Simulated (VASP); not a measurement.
# Density of states of NiGe

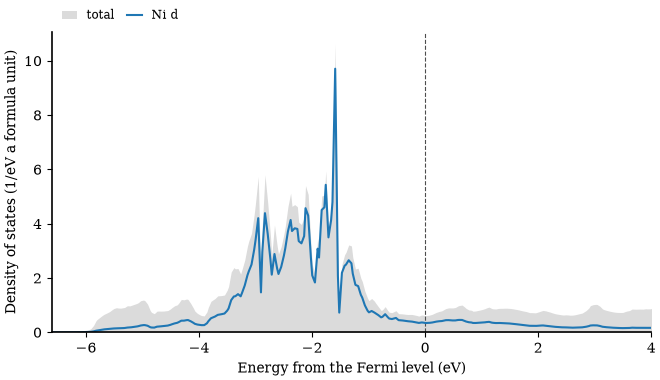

NiGe in the orthorhombic space group Pnma, a = 5.497 Å, b = 3.453 Å and c = 5.915 Å. Calculated in VASP with the RPBE functional (6 × 10 × 6 k-points). The cell was relaxed with RPBE. Zero is the Fermi level.

At the Fermi level there are 0.62 states per eV and formula unit; within 0.3 eV of it the states are mostly Ni d (about 55 %). That is little beside the 2.1 that the 2 eV below average. Free of electron–phonon enhancement, the electronic heat capacity that goes with it has γ = 1.5 mJ/(mol K²). The filled states reach without a break from zero down to about −6.1 eV and hold 12 electrons a formula unit; taken together they are mostly Ni d (about 70 %). The run's other 12 electrons a formula unit lie deeper. The run allowed for magnetic moments and ended with none. Shares are parts of the total, and like the curves by orbital they count only what lies inside spheres round the atoms. Spin–orbit coupling isn't included.

The run (VASP, SCF and DOS, RPBE, spin-polarised, NiGe, 8 atoms, k-mesh 6×10×6, cutoff 410 eV) took 1.9 min on 4 MPI ranks of Intel Xeon 6975P-C (Granite Rapids), shared host.
